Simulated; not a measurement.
# KI: the dielectric function

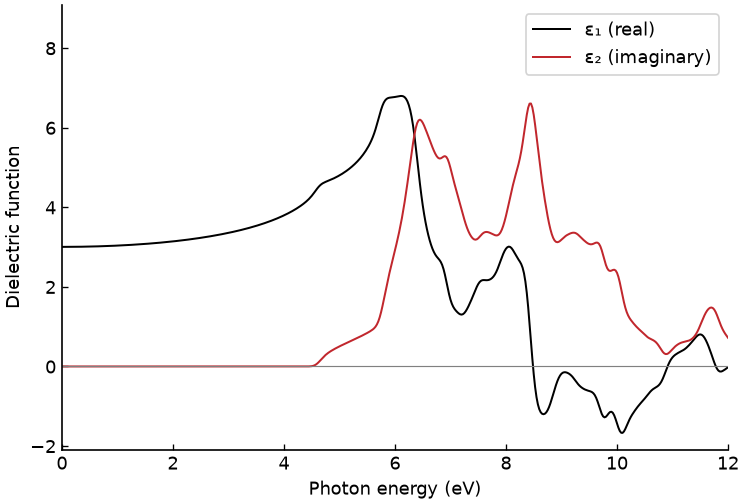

KI, cubic, space group Fm3̄m (No. 225); a = 7.066 Å. The run used r²SCAN, from independent transitions between the bands, on a mesh of 8 × 8 × 8 k-points with the bands interpolated in between, with Gaussian lines of 0.17 eV full width.

With the ions held still, the dielectric constant at zero frequency is 3.01; its root, 1.73, is the refractive index between the lattice vibrations and the gap. ε₂ is largest at 8.4 eV, where it reaches 6.61, with further clear peaks at 6.4 and 11.7 eV. ε₁ first turns negative at 8.5 eV. The smallest vertical gap is 4.61 eV.

The attraction between electron and hole is left out; with a gap this wide it binds excitons that shape the first part of a measured spectrum. Local fields are left out too. r²SCAN as a rule gives too small a gap, so direct absorption probably starts at a higher energy in the real crystal. Spin–orbit coupling, sizeable for I, isn't included.

Values given without a source come from calculations.

Measured cost: 33 s on 4 threads of Arm Neoverse N1, shared host (SCF, optical response and bands, r2SCAN, KI, 2 atoms, k-mesh 6×6×6, cutoff 500 eV, dense mesh 8×8×8).
